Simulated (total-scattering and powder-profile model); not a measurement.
# Thermal motion in the pair distribution function of InP

InP in the cubic space group F4̄3m, a = 5.861 Å. G(r) was computed for X-rays from the same positions with three strengths of thermal motion, and cut at Q = 24 Å⁻¹.

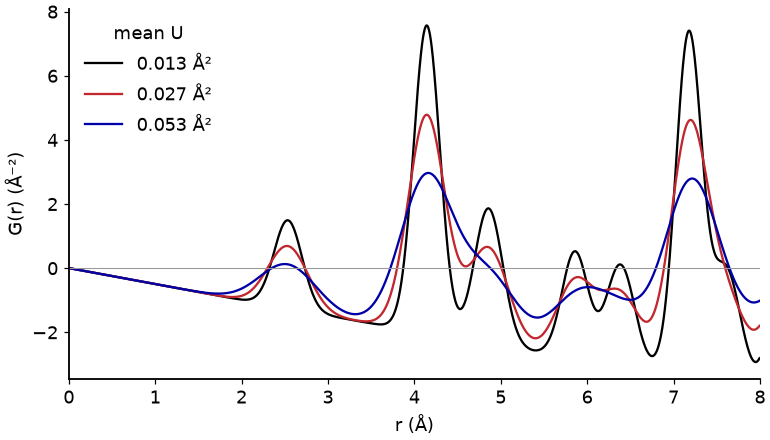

The highest peak shown, at 4.14 Å, sinks from 7.6 to 3.0 Å⁻² as the mean square displacement of the atoms (along one direction) goes from 0.013 to 0.053 Å². A pair's distance spreads by the displacements of both atoms, so its peak has the variance Uᵢ + Uⱼ; the number of pairs, and with it the area, stays. In this model the atoms move independently. Real neighbours move partly together, which keeps the first peaks sharper.
